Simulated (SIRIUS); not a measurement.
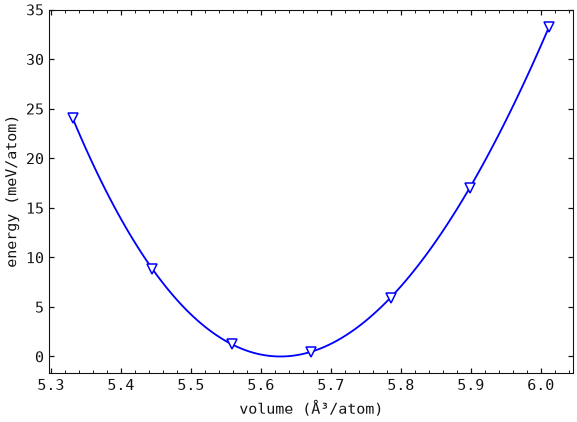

The plot gives the computed energy against volume for C, space group P6_3/mmc (No. 194).

The given structure:
```cif
data_structure
_symmetry_space_group_name_H-M 'P 1'
_symmetry_Int_Tables_number 1
_cell_length_a 2.5221
_cell_length_b 2.5221
_cell_length_c 4.1186
_cell_angle_alpha 90.000
_cell_angle_beta 90.000
_cell_angle_gamma 120.000
_cell_volume 22.69
loop_
_atom_site_label
_atom_site_type_symbol
_atom_site_fract_x
_atom_site_fract_y
_atom_site_fract_z
_atom_site_occupancy
C1 C 0.66667 0.33333 0.93750 1
C2 C 0.33333 0.66667 0.43750 1
C3 C 0.66667 0.33333 0.56250 1
C4 C 0.33333 0.66667 0.06250 1
```

Method: all-electron LAPW DFT, no spin polarisation; energies at scaled volumes of the given cell, shape and fractions fixed, counted from the fit's minimum, third-order Birch-Murnaghan fit (SIRIUS 7.12.0). Level: PBEsol.

- k mesh: 12×12×7
- occupations: Fermi–Dirac
- smearing width: 0.05 eV
- potentials: all electron FP LAPW
- program settings: basis apw+lo standard, gk cutoff 4.86 1/bohr, pw cutoff 25 1/bohr

Give the fitted equation-of-state parameters.

Answer. A third-order Birch–Murnaghan fit gives V0 = 5.63 Å³/atom, B0 = 452 GPa and B′ = 3.7.

Keep in mind: shape and atomic fractions are frozen while scaling, which makes layered, chain and framework solids too stiff.

A run of the PBEsol equation of state behind this (4 atoms in its input) needed 10 min (wall time) on one thread of Intel Xeon Platinum 8259CL (Skylake/Cascade Lake). The host was shared with other jobs.
